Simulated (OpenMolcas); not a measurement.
## Multiconfigurational calculation, with input and output: Xe⁴⁺

- system: Xe⁴⁺.
- method: state-averaged SS-RASPT2, IPEA shift 0.25, real shift 0.2 hartree, closed shells 4d correlated, active space 4 electrons in the shells 5s 5p 5d; RAS3 5d with at most 2 electrons, basis ANO-RCC, DKH2 scalar Hamiltonian, spin-orbit coupling by RASSI with atomic mean-field integrals (OpenMolcas)

**The input**
```
&GATEWAY
Coord
1

Xe 0.0 0.0 0.0
Basis=ANO-RCC
Group=XYZ
NoMove
AngMom=0.0 0.0 0.0
AMFI
&SEWARD
&RASSCF
FileOrb=start.orb
Symmetry=1
Spin=3
nActEl=4 0 0
Inactive=14 9
Ras2=1 3
CIRoot=6 6 1
SDav=6
CIMx=300
Iter=120 100
PrWF=0.3
OrbListing=Nothing
MaxOrb=0
Atom
>>> COPY $Project.JobIph JOBPRE
&RASSCF
FileOrb=start.orb
Symmetry=1
Spin=3
nActEl=4 0 2
Inactive=14 9
Ras2=1 3
Ras3=5 0
CIRoot=6 6 1
SDav=211
CIMx=300
Iter=120 100
PrWF=0.3
OrbListing=Nothing
MaxOrb=0
Thrs=2.0e-7 1.0e-1 5.0e-4
Atom
>>> COPY $Project.JobIph JOB001
&RASSCF
FileOrb=start.orb
Symmetry=1
Spin=1
nActEl=4 0 2
Inactive=14 9
Ras2=1 3
Ras3=5 0
CIRoot=12 12 1
SDav=192
CIMx=300
Iter=120 100
PrWF=0.3
OrbListing=Nothing
MaxOrb=0
Thrs=2.0e-7 1.0e-1 5.0e-4
Atom
>>> COPY $Project.JobIph JOB002
&RASSCF
FileOrb=start.orb
Symmetry=2
Spin=5
nActEl=4 0 2
Inactive=14 9
Ras2=1 3
Ras3=5 0
CIRoot=1 1 1
SDav=36
CIMx=300
Iter=120 100
PrWF=0.3
OrbListing=Nothing
MaxOrb=0
Thrs=2.0e-7 1.0e-1 5.0e-4
Atom
>>> COPY $Project.JobIph JOB003
&RASSCF
FileOrb=start.orb
Symmetry=2
Spin=3
nActEl=4 0 2
Inactive=14 9
Ras2=1 3
Ras3=5 0
CIRoot=9 9 1
SDav=174
CIMx=300
Iter=120 100
PrWF=0.3
OrbListing=Nothing
MaxOrb=0
Thrs=2.0e-7 1.0e-1 5.0e-4
Atom
>>> COPY $Project.JobIph JOB004
&RASSCF
FileOrb=start.orb
Symmetry=2
Spin=1
nActEl=4 0 2
Inactive=14 9
Ras2=1 3
Ras3=5 0
CIRoot=8 8 1
SDav=138
CIMx=300
Iter=120 100
PrWF=0.3
OrbListing=Nothing
MaxOrb=0
Thrs=2.0e-7 1.0e-1 5.0e-4
Atom
>>> COPY $Project.JobIph JOB005
&RASSI
NrOfJobIphs=5 6 12 1 9 8
1 2 3 4 5 6
1 2 3 4 5 6 7 8 9 10 11 12
1
1 2 3 4 5 6 7 8 9
1 2 3 4 5 6 7 8
IphNames
JOB001
JOB002
JOB003
JOB004
JOB005
EJob
SpinOrbit
DIPRint=1.0
SOCoupling=1000.0
Subsets=2
MEES
Property=10
'ANGMOM' 1 'ANGMOM' 2 'ANGMOM' 3 'MLTPL  1' 1 'MLTPL  1' 2 'MLTPL  1' 3
'AMFI' 1 'AMFI' 2 'AMFI' 3 'MLTPL  2' 6
SOProperty=3
'ANGMOM' 1 'ANGMOM' 2 'ANGMOM' 3
>>> COPY JOB001 $Project.JobIph
&CASPT2
Multistate=6 1 2 3 4 5 6
Frozen=9 9
IPEA=0.25
Shift=0.2
MaxIter=60
WThr=0.0 0.3 0.05
PrWF=0.5
NoMix
>>> COPY JOB002 $Project.JobIph
&CASPT2
Multistate=12 1 2 3 4 5 6 7 8 9 10 11 12
Frozen=9 9
IPEA=0.25
Shift=0.2
MaxIter=60
WThr=0.0 0.3 0.05
PrWF=0.5
NoMix
>>> COPY JOB003 $Project.JobIph
&CASPT2
Multistate=1 1
Frozen=9 9
IPEA=0.25
Shift=0.2
MaxIter=60
WThr=0.0 0.3 0.05
PrWF=0.5
NoMix
>>> COPY JOB004 $Project.JobIph
&CASPT2
Multistate=9 1 2 3 4 5 6 7 8 9
Frozen=9 9
IPEA=0.25
Shift=0.2
MaxIter=60
WThr=0.0 0.3 0.05
PrWF=0.5
NoMix
>>> COPY JOB005 $Project.JobIph
&CASPT2
Multistate=8 1 2 3 4 5 6 7 8
Frozen=9 9
IPEA=0.25
Shift=0.2
MaxIter=60
WThr=0.0 0.3 0.05
PrWF=0.5
NoMix
```

The file start.orb holds starting orbitals from an earlier step. A driver script formed the levels outside the program, from RASSI's spin-orbit matrix and the CASPT2 energies (for multi-state variants, the effective Hamiltonian), averaged over the components of each term or state. The log and the time are those of the CASPT2 step.

Hardware: 1 thread of Intel Xeon (Granite Rapids), 192 GiB of memory available, shared host.

Launched with:
```bash
OMP_NUM_THREADS=1 MOLCAS_MEM=2252 MOLCAS_PROJECT=a pymolcas a.inp > a.log  # once for each step of the input, in one work folder
```

**Output (extracts)**
```
--- CASPT2 ---
Orbital specifications:
      -----------------------

      Symmetry species                           1   2
                                                ag  au
      Frozen orbitals                            9   9
      Inactive orbitals                          5   0
      Active orbitals                            6   3
      Secondary orbitals                        57  50
      Deleted orbitals                           0   0
      Number of basis functions                 77  62
Type of calculation                        MS-CASPT2
      Fock operator                              state-specific
      IPEA shift                                 0.25
      Real shift                                 0.20
      Imaginary shift                            0.00
      The input orbitals will be transformed to quasi-canonical
Reference energy:       -7437.7014746822
      E2 (Non-variational):      -0.5130075489
      Shift correction:          -0.0110470698
      E2 (Variational):          -0.5240546186
      Total energy:           -7438.2255293008
      Residual norm:              0.0000001015
      Reference weight:           0.94766
      Contributions to the CASPT2 correlation energy
      Active & Virtual Only:         -0.0203499699
      One Inactive Excited:          -0.1341584812
      Two Inactive Excited:          -0.3584990978
Reference energy:       -7437.7014746821
      E2 (Non-variational):      -0.5130072341
      Shift correction:          -0.0110470126
      E2 (Variational):          -0.5240542467
      Total energy:           -7438.2255289287
      Residual norm:              0.0000001015
      Reference weight:           0.94766
      Contributions to the CASPT2 correlation energy
      Active & Virtual Only:         -0.0203496766
      One Inactive Excited:          -0.1341584597
      Two Inactive Excited:          -0.3584990978
::    CASPT2 Root  1     Total energy:  -7438.22552930
::    CASPT2 Root  2     Total energy:  -7438.22552893
::    CASPT2 Root  3     Total energy:  -7438.22552887
::    CASPT2 Root  4     Total energy:  -7437.19715105
::    CASPT2 Root  5     Total energy:  -7437.19714929
::    CASPT2 Root  6     Total energy:  -7437.19717501
::    MS-CASPT2 Root  1     Total energy:  -7438.22591493
::    MS-CASPT2 Root  2     Total energy:  -7438.22591455
::    MS-CASPT2 Root  3     Total energy:  -7438.22591447
::    MS-CASPT2 Root  4     Total energy:  -7437.19678938
::    MS-CASPT2 Root  5     Total energy:  -7437.19676543
::    MS-CASPT2 Root  6     Total energy:  -7437.19676368
--- CASPT2 ---
Orbital specifications:
      -----------------------

      Symmetry species                           1   2
                                                ag  au
      Frozen orbitals                            9   9
      Inactive orbitals                          5   0
      Active orbitals                            6   3
      Secondary orbitals                        57  50
      Deleted orbitals                           0   0
      Number of basis functions                 77  62
Type of calculation                        MS-CASPT2
      Fock operator                              state-specific
      IPEA shift                                 0.25
      Real shift                                 0.20
      Imaginary shift                            0.00
      The input orbitals will be transformed to quasi-canonical
Reference energy:       -7437.6443977016
      E2 (Non-variational):      -0.5230692694
      Shift correction:          -0.0121659165
      E2 (Variational):          -0.5352351859
      Total energy:           -7438.1796328875
      Residual norm:              0.0000002616
      Reference weight:           0.94266
      Contributions to the CASPT2 correlation energy
      Active & Virtual Only:         -0.0299206492
      One Inactive Excited:          -0.1346174410
      Two Inactive Excited:          -0.3585311792
Reference energy:       -7437.6443977016
      E2 (Non-variational):      -0.5230722283
      Shift correction:          -0.0121663585
      E2 (Variational):          -0.5352385868
      Total energy:           -7438.1796362884
      Residual norm:              0.0000002616
      Reference weight:           0.94266
      Contributions to the CASPT2 correlation energy
      Active & Virtual Only:         -0.0299236309
      One Inactive Excited:          -0.1346174214
      Two Inactive Excited:          -0.3585311760
::    CASPT2 Root  1     Total energy:  -7438.17963289
::    CASPT2 Root  2     Total energy:  -7438.17963629
::    CASPT2 Root  3     Total energy:  -7438.17963570
::    CASPT2 Root  4     Total energy:  -7438.17963589
::    CASPT2 Root  5     Total energy:  -7438.17970889
::    CASPT2 Root  6     Total energy:  -7438.10353134
::    CASPT2 Root  7     Total energy:  -7437.16693552
::    CASPT2 Root  8     Total energy:  -7437.16697457
::    CASPT2 Root  9     Total energy:  -7437.16700254
::    CASPT2 Root 10     Total energy:  -7437.16700300
::    CASPT2 Root 11     Total energy:  -7437.16700345
::    CASPT2 Root 12     Total energy:  -7437.05708249
::    MS-CASPT2 Root  1     Total energy:  -7438.18021774
::    MS-CASPT2 Root  2     Total energy:  -7438.18013278
::    MS-CASPT2 Root  3     Total energy:  -7438.18011836
::    MS-CASPT2 Root  4     Total energy:  -7438.18011345
::    MS-CASPT2 Root  5     Total energy:  -7438.18008849
::    MS-CASPT2 Root  6     Total energy:  -7438.10511310
::    MS-CASPT2 Root  7     Total energy:  -7437.16652533
::    MS-CASPT2 Root  8     Total energy:  -7437.16652059
::    MS-CASPT2 Root  9     Total energy:  -7437.16651974
::    MS-CASPT2 Root 10     Total energy:  -7437.16649203
::    MS-CASPT2 Root 11     Total energy:  -7437.16646645
::    MS-CASPT2 Root 12     Total energy:  -7437.05547450
--- CASPT2 ---
Orbital specifications:
      -----------------------

      Symmetry species                           1   2
                                                ag  au
      Frozen orbitals                            9   9
      Inactive orbitals                          5   0
      Active orbitals                            6   3
      Secondary orbitals                        57  50
      Deleted orbitals                           0   0
      Number of basis functions                 77  62
Type of calculation                        SS-CASPT2
      Fock operator                              state-specific
      IPEA shift                                 0.25
      Real shift                                 0.20
      Imaginary shift                            0.00
      The input orbitals will be transformed to quasi-canonical
Reference energy:       -7437.3768170049
      E2 (Non-variational):      -0.4756154778
      Shift correction:          -0.0096604843
      E2 (Variational):          -0.4852759621
      Total energy:           -7437.8620929670
      Residual norm:              0.0000002065
      Reference weight:           0.95392
      Contributions to the CASPT2 correlation energy
      Active & Virtual Only:         -0.0068673003
      One Inactive Excited:          -0.1104760380
      Two Inactive Excited:          -0.3582721395
::    CASPT2 Root  1     Total energy:  -7437.86209297
--- CASPT2 ---
Orbital specifications:
      -----------------------

      Symmetry species                           1   2
                                                ag  au
      Frozen orbitals                            9   9
      Inactive orbitals                          5   0
      Active orbitals                            6   3
      Secondary orbitals                        57  50
      Deleted orbitals                           0   0
      Number of basis functions                 77  62
Type of calculation                        MS-CASPT2
      Fock operator                              state-specific
      IPEA shift                                 0.25
      Real shift                                 0.20
      Imaginary shift                            0.00
      The input orbitals will be transformed to quasi-canonical
Reference energy:       -7437.2363379886
      E2 (Non-variational):      -0.4973717056
      Shift correction:          -0.0112754528
      E2 (Variational):          -0.5086471585
      Total energy:           -7437.7449851471
      Residual norm:              0.0000007579
      Reference weight:           0.94663
      Contributions to the CASPT2 correlation energy
      Active & Virtual Only:         -0.0201832003
      One Inactive Excited:          -0.1190763137
      Two Inactive Excited:          -0.3581121916
Reference energy:       -7437.2363379886
      E2 (Non-variational):      -0.4974531980
      Shift correction:          -0.0112856334
      E2 (Variational):          -0.5087388314
      Total energy:           -7437.7450768199
      Residual norm:              0.0000007923
      Reference weight:           0.94659
      Contributions to the CASPT2 correlation energy
      Active & Virtual Only:         -0.0201961699
      One Inactive Excited:          -0.1191448131
      Two Inactive Excited:          -0.3581122149
::    CASPT2 Root  1     Total energy:  -7437.74498515
::    CASPT2 Root  2     Total energy:  -7437.74507682
::    CASPT2 Root  3     Total energy:  -7437.74509165
::    CASPT2 Root  4     Total energy:  -7437.74508737
::    CASPT2 Root  5     Total energy:  -7437.74509130
::    CASPT2 Root  6     Total energy:  -7437.68068199
::    CASPT2 Root  7     Total energy:  -7437.68068128
::    CASPT2 Root  8     Total energy:  -7437.68067743
::    CASPT2 Root  9     Total energy:  -7437.57402186
::    MS-CASPT2 Root  1     Total energy:  -7437.74517419
::    MS-CASPT2 Root  2     Total energy:  -7437.74509273
::    MS-CASPT2 Root  3     Total energy:  -7437.74509124
::    MS-CASPT2 Root  4     Total energy:  -7437.74502724
::    MS-CASPT2 Root  5     Total energy:  -7437.74494767
::    MS-CASPT2 Root  6     Total energy:  -7437.68068199
::    MS-CASPT2 Root  7     Total energy:  -7437.68068128
::    MS-CASPT2 Root  8     Total energy:  -7437.68067745
::    MS-CASPT2 Root  9     Total energy:  -7437.57402105
--- CASPT2 ---
Orbital specifications:
      -----------------------

      Symmetry species                           1   2
                                                ag  au
      Frozen orbitals                            9   9
      Inactive orbitals                          5   0
      Active orbitals                            6   3
      Secondary orbitals                        57  50
      Deleted orbitals                           0   0
      Number of basis functions                 77  62
Type of calculation                        MS-CASPT2
      Fock operator                              state-specific
      IPEA shift                                 0.25
      Real shift                                 0.20
      Imaginary shift                            0.00
      The input orbitals will be transformed to quasi-canonical
Reference energy:       -7437.1148369163
      E2 (Non-variational):      -0.5147245468
      Shift correction:          -0.0122363841
      E2 (Variational):          -0.5269609309
      Total energy:           -7437.6417978471
      Residual norm:              0.0000001506
      Reference weight:           0.94235
      Contributions to the CASPT2 correlation energy
      Active & Virtual Only:         -0.0258077588
      One Inactive Excited:          -0.1313762953
      Two Inactive Excited:          -0.3575404927
Reference energy:       -7437.1148369163
      E2 (Non-variational):      -0.5147536276
      Shift correction:          -0.0122434353
      E2 (Variational):          -0.5269970630
      Total energy:           -7437.6418339792
      Residual norm:              0.0000001599
      Reference weight:           0.94231
      Contributions to the CASPT2 correlation energy
      Active & Virtual Only:         -0.0257890198
      One Inactive Excited:          -0.1314240943
      Two Inactive Excited:          -0.3575405136
::    CASPT2 Root  1     Total energy:  -7437.64179785
::    CASPT2 Root  2     Total energy:  -7437.64183398
::    CASPT2 Root  3     Total energy:  -7437.64183621
::    CASPT2 Root  4     Total energy:  -7437.64183653
::    CASPT2 Root  5     Total energy:  -7437.64183801
::    CASPT2 Root  6     Total energy:  -7437.54318403
::    CASPT2 Root  7     Total energy:  -7437.54312853
::    CASPT2 Root  8     Total energy:  -7437.54312499
::    MS-CASPT2 Root  1     Total energy:  -7437.64196618
::    MS-CASPT2 Root  2     Total energy:  -7437.64188468
::    MS-CASPT2 Root  3     Total energy:  -7437.64183747
::    MS-CASPT2 Root  4     Total energy:  -7437.64178806
::    MS-CASPT2 Root  5     Total energy:  -7437.64166619
::    MS-CASPT2 Root  6     Total energy:  -7437.54318403
::    MS-CASPT2 Root  7     Total energy:  -7437.54312853
::    MS-CASPT2 Root  8     Total energy:  -7437.54312499
```

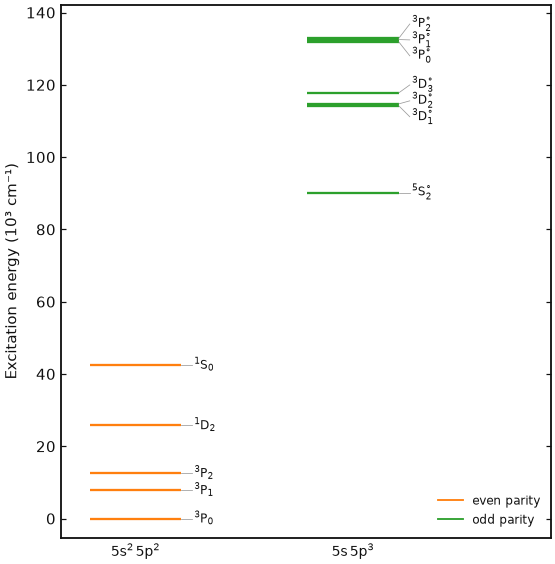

*Level diagram of Xe⁴⁺.*

The lowest level is 5s² 5p² ³P₀. The first excited level, 5s² 5p² ³P₁, lies at 7,860 cm⁻¹. The ground term spreads over 12,600 cm⁻¹ in the order J = 0, 1, 2, a normal multiplet. Among those computed, the lowest level of opposite parity, 5s 5p³ ⁵S°₂, is at 90,200 cm⁻¹. The leading LS term holds 87 % of a level on average, 91 % of the ground level. Spin-orbit coupling puts the ground level 12,000 cm⁻¹ below the lowest spin-free term.

```csv
Configuration,Level,E (cm⁻¹),Landé g
5s² 5p²,³P₀,0,–
5s² 5p²,³P₁,"7,855",1.501
5s² 5p²,³P₂,"12,570",1.362
5s² 5p²,¹D₂,"25,780",1.139
5s² 5p²,¹S₀,"42,470",–
5s 5p³,⁵S°₂,"90,170",1.980
5s 5p³,³D°₁,"114,200",0.605
5s 5p³,³D°₂,"114,700",1.219
5s 5p³,³D°₃,"117,800",1.334
5s 5p³,³P°₀,"131,800",–
5s 5p³,³P°₁,"132,500",1.426
5s 5p³,³P°₂,"132,900",1.338
```

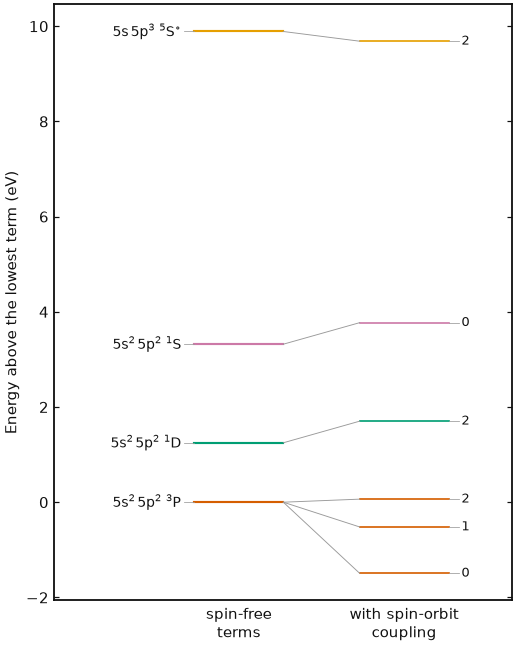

*Terms of Xe⁴⁺ without and with spin-orbit coupling; numbers at the right are J.*

5s² 5p² ³P (at 0) splits over 1.56 eV into J = 0, 1, 2 from the bottom up (normal); 5s² 5p² ¹D (at 1.25 eV) gives the one level J = 2; 5s² 5p² ¹S (at 3.32 eV) gives the one level J = 0; 5s 5p³ ⁵S° (at 9.89 eV) gives the one level J = 2. The ground level lies 1.49 eV below the lowest term.

**Results in brief**

- outcome: converged
- lowest level: 5s² 5p² ³P₀
- first excited level: 5s² 5p² ³P₁, 7,855 cm⁻¹ (measured: 9,292)
- energy of the lowest spin-free term: −7438.22553 hartree
- energy of the lowest spin-orbit level: −7438.28043 hartree
- CASPT2 correlation energy: −0.5241 hartree
- largest spread among components of a term: 23.4 cm⁻¹
- lowest reference weight: 0.931
- wall time: 69 s

**Remarks**

The run is of multi-state type; this report uses its single-state energies. To bear in mind: extra active shells serve correlation only, their own levels not computed; only configurations of the active space are included.
